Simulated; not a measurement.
# KNiF₃: constrained or rigid moments?

KNiF₃, cubic, space group Pm3̄m (No. 221), a = 4.000 Å. Both sets of couplings belong to the same antiferromagnetic state, calculated with the LDA+U functional (a plane-wave cutoff of 420 eV and 4 × 8 × 8 k-points for the magnetic cell of 10 atoms), with U = 4.8 eV on Ni d. One comes from small turns of the moments, whose directions were held while everything else could respond; the other from the magnetic force theorem: the moments turn rigidly by small angles and nothing else responds. Energies follow E = −Σ J(ij) e(i)·e(j) with each pair counted twice, so J > 0 favours parallel moments.

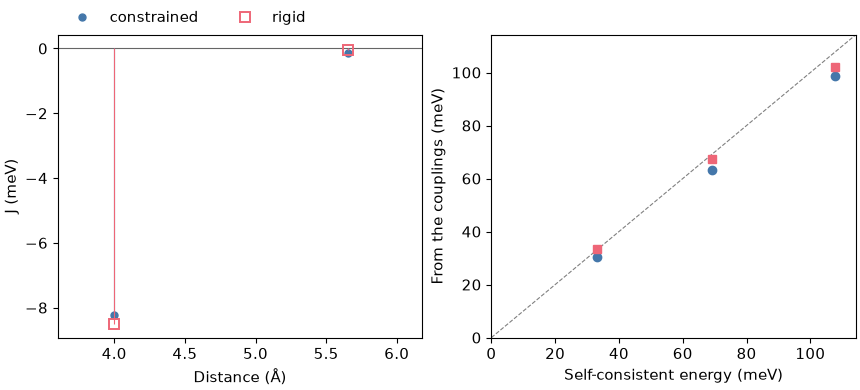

At 4.00 Å, where coupling is strongest, J is −8.21 meV with constrained and −8.50 meV with rigid moments. The second plot sets the energies of three other collinear orders, as the couplings predict them, against self-consistent runs (all per magnetic atom and from this state). The constrained set is off by 9.23 meV at most, the rigid one by 5.79 meV, and the rigid set is closer for every order, which can also be errors that cancel. Rigid moments are the cheaper approximation; they can miss the size of a coupling and at times its sign. The measured Néel temperature is about 245 K (arXiv:2110.13026).

Run times and hardware (LDA+U, spin-polarised, KNiF3, cutoff 420 eV), all on 4 threads of Arm Neoverse V2, shared host:

| run | atoms | k-mesh | runs | wall time |
| --- | --- | --- | --- | --- |
| SCF | 5 | 8×8×8 | 1 | 8.2 s |
| SCF | 10 | 8×4×8 | 1 | 11 s |
| SCF | 10 | 8×8×4 | 1 | 10 s |
| SCF, exchange couplings and bands, from a saved state | 10 | 4×8×8 | 2 | 29 s to 3 min each |

Each time is that of one step. Some steps read the files of earlier runs, which need not all be listed here.
